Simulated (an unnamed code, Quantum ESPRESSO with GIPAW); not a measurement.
**LiAsF6: NMR parameters from first principles**

Aim: the magnetic shielding tensor of every site in LiAsF6 and the field gradients at its nuclei.

Program: Quantum ESPRESSO with GIPAW 8.0dev (patched build). Level of theory: DFT, PBEsol, plane-wave PAW (pslibrary 1.0.0 recipes), scalar-relativistic, GIPAW; a patched development version of the program. Results are calculated unless marked as measured.

## 1. Starting point

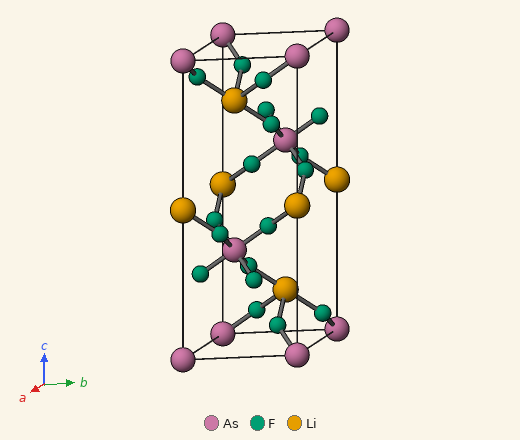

The starting structure, seen slightly off an axis (arsenic pink, fluorine teal, lithium orange). This picture shows the conventional cell, with its axes. Bonds to atoms that aren't drawn are left out. Some periodic images of atoms are drawn too.

The cell is a computed entry of the Materials Project; it need not be the form that is stable at ambient conditions.

This structure had its atoms relaxed beforehand (DFT, PBEsol, plane-wave PAW (pslibrary 1.0.0 recipes), Quantum ESPRESSO with GIPAW), starting from the database entry, since shieldings follow bond lengths closely.

## 2. The SCF step

GIPAW is a response on top of the ground state, so the wavefunctions come first. Their errors pass straight into the induced current, hence the tight threshold. No empty states are asked for: the response is solved without them. The mesh has a spacing of 0.40 Å⁻¹ at most. The PAW files were made with ld1.x from the pslibrary 1.0.0 recipes, with GIPAW reconstruction switched on (the recipe of F slightly mended, as the packaged one fails to give a sound file).

File scf.in:

```
&control
  calculation = 'scf'
  prefix = 'x'
  outdir = './tmp/'
  pseudo_dir = './'
/
&system
  ibrav = 0
  nat = 8
  ntyp = 3
  ecutwfc = 55
  ecutrho = 330
  nbnd = 30
/
&electrons
  conv_thr = 1.0d-10
  mixing_beta = 0.7
  electron_maxstep = 100
/
ATOMIC_SPECIES
  As 74.922 As.pbesol-dn-kjpaw_psl.1.0.0-gipaw.UPF
  F 18.998 F.pbesol-n-kjpaw_psl.1.0.0-gipaw.UPF
  Li 6.940 Li.pbesol-sl-kjpaw_psl.1.0.0-gipaw.UPF
CELL_PARAMETERS angstrom
  2.44314531 1.41055060 4.32402909
  -2.44314531 1.41055060 4.32402909
  0.00000000 -2.82110121 4.32402909
ATOMIC_POSITIONS crystal
  As -0.00000000 -0.00000000 0.00000000
  F 0.22876498 0.64353122 0.89367052
  F 0.89367052 0.22876498 0.64353122
  F 0.64353122 0.89367052 0.22876498
  F 0.10632948 0.77123502 0.35646878
  F 0.35646878 0.10632948 0.77123502
  F 0.77123502 0.35646878 0.10632948
  Li 0.50000000 0.50000000 0.50000000
K_POINTS automatic
  4 4 4 0 0 0
```

Started as:

```
$ mpirun -np 4 pw.x -nk 4 -in scf.in > scf.out
```

What it wrote:

```text
using ibrav=0 with symmetry is DISCOURAGED, use correct ibrav instead

     bravais-lattice index     =            0
     lattice parameter (alat)  =       9.7565  a.u.
     unit-cell volume          =     603.3571 (a.u.)^3
     number of atoms/cell      =            8
     number of atomic types    =            3
     number of electrons       =        60.00
     number of Kohn-Sham states=           30
     kinetic-energy cutoff     =      55.0000  Ry
     charge density cutoff     =     330.0000  Ry
     scf convergence threshold =      1.0E-10
     mixing beta               =       0.7000
     number of iterations used =            8  plain     mixing
     Exchange-correlation= SLA-PW-PSX-PSC
                           (   1   4  10   8   0   0   0)
[...]
As               15.00    74.92200     As( 1.00)
     F                 7.00    18.99800     F ( 1.00)
     Li                3.00     6.94000     Li( 1.00)

      6 Sym. Ops., with inversion, found
[...]
number of k points=    14
[...]
Dense  grid:    61079 G-vectors     FFT dimensions: (  60,  60,  60)

     Smooth grid:    33231 G-vectors     FFT dimensions: (  48,  48,  48)

     Check: negative core charge=   -0.000003

     Initial potential from superposition of free atoms

     starting charge      59.9950, renormalised to      60.0000
     Starting wfcs are   38 randomized atomic wfcs

     Self-consistent Calculation

     iteration #  1     ecut=    55.00 Ry     beta= 0.70
     Davidson diagonalization with overlap
     ethr =  1.00E-02,  avg # of iterations =  2.0

     total energy              =    -721.11031088 Ry
     estimated scf accuracy    <       1.02631046 Ry

     iteration #  2     ecut=    55.00 Ry     beta= 0.70
     Davidson diagonalization with overlap
     ethr =  1.71E-03,  avg # of iterations =  3.0

     total energy              =    -721.43303497 Ry
     estimated scf accuracy    <       0.85916133 Ry

     iteration #  3     ecut=    55.00 Ry     beta= 0.70
     Davidson diagonalization with overlap
     ethr =  1.43E-03,  avg # of iterations =  3.0

     total energy              =    -721.59561641 Ry
     estimated scf accuracy    <       0.00466731 Ry

[...]
total energy              =    -721.59975500 Ry
[...]
iteration # 10     ecut=    55.00 Ry     beta= 0.70
     Davidson diagonalization with overlap
     ethr =  3.82E-12,  avg # of iterations =  3.0

     total energy              =    -721.59975500 Ry
     estimated scf accuracy    <          5.7E-10 Ry

     iteration # 11     ecut=    55.00 Ry     beta= 0.70
     Davidson diagonalization with overlap
     ethr =  9.58E-13,  avg # of iterations =  3.0

     End of self-consistent calculation
     [one-electron energies left out]

!    total energy              =    -721.59975500 Ry
     total all-electron energy =     -5729.323413 Ry
     estimated scf accuracy    <          7.1E-11 Ry

     The total energy is the sum of the following terms:
     one-electron contribution =    -378.52841235 Ry
     hartree contribution      =     220.65259223 Ry
     xc contribution           =    -112.27316329 Ry
     ewald contribution        =    -278.36872881 Ry
     one-center paw contrib.   =    -173.08204278 Ry

     convergence has been achieved in  11 iterations
[...]
JOB DONE.
```

Elapsed: 22 s, on 4 MPI ranks of Arm Neoverse V1, shared host; peak memory 0.65 GiB.

It converged in 11 cycles to an estimated accuracy of 7e-11 Ry, on 14 irreducible k-points.

## 3. Shieldings

A uniform field breaks periodicity, so gipaw.x applies it as a wave of small q and takes the limit. It solves for the first-order states, builds the induced current and gets the field at each nucleus by Biot–Savart; the PAW spheres add what the smooth waves miss near the nuclei. pawproj makes the reconstruction use the PAW data sets' own projectors.

File nmr.in:

```
&inputgipaw
  job = 'nmr'
  prefix = 'x'
  tmp_dir = './tmp/'
  restart_mode = 'from_scratch'
  verbosity = 'low'
  q_gipaw = 0.01
  spline_ps = .true.
  conv_threshold = 1.0d-11
  use_nmr_macroscopic_shape = .false.
  pawproj(1) = .true.
  pawproj(2) = .true.
  pawproj(3) = .true.
/
```

Started as:

```
$ mpirun -np 4 gipaw.x -in nmr.in > nmr.out
```

What it wrote:

```text
[banner, memory and clock lines left out]
[a note of our patched build left out]

     Parallelizing q-star over 1 images

     IMPORTANT: XC functional enforced from input :
     Exchange-correlation= PBESOL
                           (   1   4  10   8   0   0   0)
     Any further DFT definition will be discarded
     Please, verify this is what you really want

     Check: negative core charge=   -0.000003
[...]
WARNING: some symmetry operations do not permute x, y and z, so the susceptibility and the shape term are
     wrong: all shieldings move alike (in wurtzite BN nosym gave 13 and 6 ppm more at 3 and 6 points an axis).
     Run pw.x with nosym, and raise the mesh until the susceptibility stays

     alpha_pv=     80.1583 eV

     spline_ps is .false., expect some extrapolation errors

     q-space interpolation up to    66.00 Rydberg

     GIPAW job: nmr
     NMR macroscopic correction: no
[...]
Computing the magnetic susceptibility     isolve=0    ethr=  0.1000E-10
     Starting from scratch
     k-point #    1 of    14      pool #  1    cpu time:       1.0
[...]
End of magnetic susceptibility calculation

     f-sum rule (1st term):
           -42.7806          0.0004          0.0000
            -0.0004        -42.7806         -0.0000
            -0.0000         -0.0000        -42.7777

     f-sum rule (2nd term):
            -2.2092         -0.0004         -0.0000
             0.0004         -2.2092         -0.0000
             0.0000         -0.0000         -2.2121

     f-sum rule (should be   -44.9747):
           -44.9897          0.0000         -0.0000
            -0.0000        -44.9897         -0.0000
            -0.0000         -0.0000        -44.9898

[... susceptibilities left out ...]
     Contributions to the NMR chemical shifts: -------------------------------

     Macroscopic shape contribution in ppm:                    0.00
             0.0000          0.0000          0.0000
             0.0000          0.0000          0.0000
             0.0000          0.0000          0.0000

     Core contribution in ppm:

     Atom  1  As  pos: (  0.000000 -0.000000  0.000000)  core sigma:        2539.84
     Atom  2  F   pos: ( -0.196271 -0.249997  1.479023)  core sigma:         305.83
     Atom  3  F   pos: (  0.314639 -0.044977  1.479023)  core sigma:         305.83
     Atom  4  F   pos: ( -0.118368  0.294974  1.479023)  core sigma:         305.83
     Atom  5  F   pos: ( -0.314639  0.044977  1.033521)  core sigma:         305.83
     Atom  6  F   pos: (  0.118368 -0.294974  1.033521)  core sigma:         305.83
     Atom  7  F   pos: (  0.196271  0.249997  1.033521)  core sigma:         305.83
     Atom  8  Li  pos: (  0.000000 -0.000000  1.256272)  core sigma:           0.00

     Bare contribution in ppm:

     Atom  1  As  pos: (  0.000000 -0.000000  0.000000)  bare sigma:          19.66
[...]
Atom  2  F   pos: ( -0.196271 -0.249997  1.479023)  bare sigma:          63.34
[...]
Atom  3  F   pos: (  0.314639 -0.044977  1.479023)  bare sigma:          63.34
[...]
Atom  4  F   pos: ( -0.118368  0.294974  1.479023)  bare sigma:          63.34
[...]
Atom  5  F   pos: ( -0.314639  0.044977  1.033521)  bare sigma:          63.34
[...]
Atom  6  F   pos: (  0.118368 -0.294974  1.033521)  bare sigma:          63.34
[...]
Atom  7  F   pos: (  0.196271  0.249997  1.033521)  bare sigma:          63.34
[...]
Atom  8  Li  pos: (  0.000000 -0.000000  1.256272)  bare sigma:          11.95
[...]
Diamagnetic contribution in ppm:

     Atom  1  As  pos: (  0.000000 -0.000000  0.000000)  dia sigma:         310.49
[...]
Atom  2  F   pos: ( -0.196271 -0.249997  1.479023)  dia sigma:          42.91
[...]
Atom  3  F   pos: (  0.314639 -0.044977  1.479023)  dia sigma:          42.91
[...]
Atom  4  F   pos: ( -0.118368  0.294974  1.479023)  dia sigma:          42.91
[...]
Atom  5  F   pos: ( -0.314639  0.044977  1.033521)  dia sigma:          42.91
[...]
Atom  6  F   pos: (  0.118368 -0.294974  1.033521)  dia sigma:          42.91
[...]
Atom  7  F   pos: (  0.196271  0.249997  1.033521)  dia sigma:          42.91
[...]
Atom  8  Li  pos: (  0.000000 -0.000000  1.256272)  dia sigma:          70.68
[...]
Paramagnetic contribution in ppm:

     Atom  1  As  pos: (  0.000000 -0.000000  0.000000)  para sigma:        -609.18
[...]
Atom  2  F   pos: ( -0.196271 -0.249997  1.479023)  para sigma:          76.98
[...]
Atom  3  F   pos: (  0.314639 -0.044977  1.479023)  para sigma:          76.98
[...]
Atom  4  F   pos: ( -0.118368  0.294974  1.479023)  para sigma:          76.98
[...]
Atom  5  F   pos: ( -0.314639  0.044977  1.033521)  para sigma:          76.98
[...]
Atom  6  F   pos: (  0.118368 -0.294974  1.033521)  para sigma:          76.98
[...]
Atom  7  F   pos: (  0.196271  0.249997  1.033521)  para sigma:          76.98
[...]
Atom  8  Li  pos: (  0.000000 -0.000000  1.256272)  para sigma:          -1.14
[...]
Paramagnetic US occ-occ contribution in ppm:

     Atom  1  As  pos: (  0.000000 -0.000000  0.000000)  para_oo sigma:         -15.92
[...]
Atom  2  F   pos: ( -0.196271 -0.249997  1.479023)  para_oo sigma:          -1.18
[...]
Atom  3  F   pos: (  0.314639 -0.044977  1.479023)  para_oo sigma:          -1.18
[...]
Atom  4  F   pos: ( -0.118368  0.294974  1.479023)  para_oo sigma:          -1.18
[...]
Atom  5  F   pos: ( -0.314639  0.044977  1.033521)  para_oo sigma:          -1.18
[...]
Atom  6  F   pos: (  0.118368 -0.294974  1.033521)  para_oo sigma:          -1.18
[...]
Atom  7  F   pos: (  0.196271  0.249997  1.033521)  para_oo sigma:          -1.18
[...]
Atom  8  Li  pos: (  0.000000 -0.000000  1.256272)  para_oo sigma:          -0.01
[...]
Paramagnetic US L_R Q_R contribution in ppm:

     Atom  1  As  pos: (  0.000000 -0.000000  0.000000)  para_lq sigma:        -977.09
[...]
Atom  2  F   pos: ( -0.196271 -0.249997  1.479023)  para_lq sigma:        -341.04
[...]
Atom  3  F   pos: (  0.314639 -0.044977  1.479023)  para_lq sigma:        -341.04
[...]
Atom  4  F   pos: ( -0.118368  0.294974  1.479023)  para_lq sigma:        -341.04
[...]
Atom  5  F   pos: ( -0.314639  0.044977  1.033521)  para_lq sigma:        -341.04
[...]
Atom  6  F   pos: (  0.118368 -0.294974  1.033521)  para_lq sigma:        -341.04
[...]
Atom  7  F   pos: (  0.196271  0.249997  1.033521)  para_lq sigma:        -341.04
[...]
Atom  8  Li  pos: (  0.000000 -0.000000  1.256272)  para_lq sigma:          -0.15
[...]
Total NMR chemical shifts in ppm: ---------------------------------------
     (adopting the Simpson convention for anisotropy and asymmetry)-----------

     Atom  1  As  pos: (  0.000000 -0.000000  0.000000)  Total sigma:        1267.80
          1267.9783         -8.5409         -0.0000
             8.5409       1267.9783         -0.0000
             0.0000         -0.0000       1267.4311

     As      1    anisotropy:     -0.55    eta:    0.0000
[...]
Atom  2  F   pos: ( -0.196271 -0.249997  1.479023)  Total sigma:         146.84
           249.5891         13.9231       -143.0007
            15.6001         43.3043         -8.3230
          -142.0161        -10.0943        147.6291

     F       2    anisotropy:    306.15    eta:    0.0260
[...]
Atom  3  F   pos: (  0.314639 -0.044977  1.479023)  Total sigma:         146.84
[... its tensor is left out ...]
     Atom  4  F   pos: ( -0.118368  0.294974  1.479023)  Total sigma:         146.84
[... its tensor is left out ...]
     Atom  5  F   pos: ( -0.314639  0.044977  1.033521)  Total sigma:         146.84
[... its tensor is left out ...]
     Atom  6  F   pos: (  0.118368 -0.294974  1.033521)  Total sigma:         146.84
[... its tensor is left out ...]
     Atom  7  F   pos: (  0.196271  0.249997  1.033521)  Total sigma:         146.84
[... its tensor is left out ...]
     Atom  8  Li  pos: (  0.000000 -0.000000  1.256272)  Total sigma:          81.33
            81.0107          0.4436          0.0000
            -0.4436         81.0107          0.0000
             0.0000          0.0000         81.9765

     Li      8    anisotropy:      0.97    eta:    0.0000
[...]
```

Elapsed: 5.1 min, on 4 MPI ranks; peak memory 0.41 GiB; 20 min of CPU time.

The f-sum rule is met to 0.015 of 45.0 (0.03 %). Converged shieldings require that this miss be small, but a small miss does not prove them. gipaw.x warns that with these symmetry operations the susceptibility and the shape term are unreliable; the other terms are not touched.

From the symmetric part of each tensor, with principal values σ11 ≤ σ22 ≤ σ33: σ_iso is their mean, the span is σ33 − σ11 and the skew 3(σ_iso − σ22)/span. (gipaw.x prints an anisotropy in another convention.)

```
site  atom no.  atoms in cell  σ_iso (ppm)  span (ppm)   skew
  As         1              1         1268           1  -1.00
   F         2              6        146.8       308.8   0.97
  Li         8              1        81.33        0.97   1.00
```

The macroscopic shape term is switched off. For a spherical sample the valence susceptibility of this run would add about 7 ppm to every site, a rough estimate, since the susceptibility converges slowly and lacks part of the PAW terms, above all in hexagonal and trigonal cells. Differences within the crystal don't depend on it, but shieldings of different compounds can't be compared to better than a few ppm without it.

An axis of order three or more runs through As and Li, so two principal values coincide and the skew is ±1. In this run the largest span is that of F (site symmetry 1), with principal values 42.1, 47.4 and 350.9 ppm.

How the isotropic values are made up (ppm). The core part is that of the free atom's core; bare is the current of the smooth valence states; the last two are what the PAW spheres add to the diamagnetic and the paramagnetic current:

```
site    core  bare  reconstruction, dia  reconstruction, para
  As  2539.8  19.7                310.5               -1602.2
   F   305.8  63.3                 42.9                -265.2
  Li     0.0  11.9                 70.7                  -1.3
```

(Part 1 of 2 ends here.)

[Banner, clock, file and message-heading lines were taken out of the pw.x and gipaw.x logs.]

[Logs are printed without paths, hosts, clocks, repeated set-up lines and the standing remarks that a program may print on its own settings, such as how far it seeks lower states.]

[Hosts, paths, dates, database ids (printed as entryN), source tags and the programs' standing remarks are cut or masked in the printed files.]

[Where no reference line passes its bar on scatter, no shift is given, so a measured shift of this compound may stand uncompared.]
